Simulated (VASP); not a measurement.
# Aluminum: electronic free energy of the static lattice less the lowest against volume, fitted and tested on a withheld row

System: Aluminum, 1 Al in the cell, space group Fm-3m. From the study “A VASP study of Aluminum (SCAN): structure first, properties next”.

Method: SCAN; plane waves and PAW (Al) (VASP 6.6.1). Settings shared by all rows: PAW datasets (Al), PAW release PBE 64, 8×8×8 k-mesh, ENCUT 400 eV, ISMEAR 1, SIGMA 0.2 eV. The k-sampling is coarse for a metal, so the Fermi level, pressures and the shape of the cell carry errors. All values are for a static lattice at zero temperature.

Each row is one run; the cell is scaled evenly and the fractional positions agree within 0.0002.

Results; the value marked ? is withheld:

```tsv
volume (Å³/atom)	electronic free energy of the static lattice less the lowest (meV/atom)
15.101	17.56
15.422	7.54
15.744	?
16.065	0.00
16.386	1.61
16.708	6.32
17.029	13.72
```

**Question.** Fit the rows given and predict the electronic free energy of the static lattice less the lowest at volume = 15.744 Å³/atom.

**Law.** Energy against volume follows the Birch–Murnaghan form, which is a polynomial in the Eulerian strain: third order, a cubic in t = (V/16.065)^(−2/3) − 1. In symbols, E = c0 + c1 t + c2 t² + c3 t³, with electronic free energy of the static lattice less the lowest in meV/atom.

**Fit.** Least squares on 6 rows gives c0 = 0.0034687, c1 = 3.0598, c2 = 9670.38 and c3 = 3689.09.

```tsv
volume (Å³/atom)	t	computed	fit	computed − fit
15.101	0.042117	17.56	17.562	-0.002
15.422	0.027606	7.54	7.535	0.005
16.065	0	0.00	0.003	-0.003
16.386	-0.013103	1.61	1.615	-0.005
16.708	-0.025824	6.32	6.310	0.010
17.029	-0.038105	13.72	13.724	-0.004
```

The slope vanishes at t = -1.58e-4, so the minimum lies at V = 16.065 × (1 + t)^(−3/2) = 16.07 Å³/atom. There B = V d²E/dV² = (4/9)(1 + t)² (d²E/dt²) / V = 85.7 GPa.

**Prediction.** At volume = 15.744 Å³/atom, t = 0.013547, so the law predicts 1.829 meV/atom. The computed value is 1.83 meV/atom, within one unit of its last digit of the prediction. The row lies between fitted rows, so this is an interpolation. The miss is of the size of the rounding of the printed values.

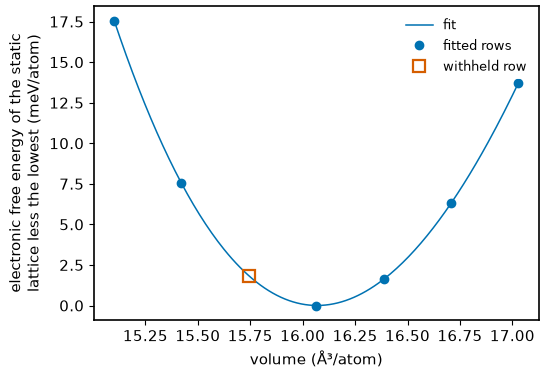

The rows, the fitted law and the withheld row.

Wall times in the study that this comes from, which may hold more runs than are used here (VASP, SCF, SCAN, Al, 1 atom, k-mesh 8×8×8, cutoff 400 eV): 7 runs, 7 to 11 s each, on 2 MPI ranks of Intel Xeon 6975P-C (Granite Rapids), shared host.

[Lines on the potential files, build, host, timing and source positions are cut from VASP's logs without a mark.]

[Logs are printed without paths, hosts, clocks, repeated set-up lines and the standing remarks that a program may print on its own settings, such as how far it seeks lower states.]

[Hosts, paths, dates, database ids (printed as entryN), source tags and the programs' standing remarks are cut or masked in the printed files.]

[A measured line is paired with the nearest computed mode of its activity, which favours agreement.]

[In band tables of VASP the shares of atoms and orbitals are scaled to a sum of 1 inside the atoms' spheres.]
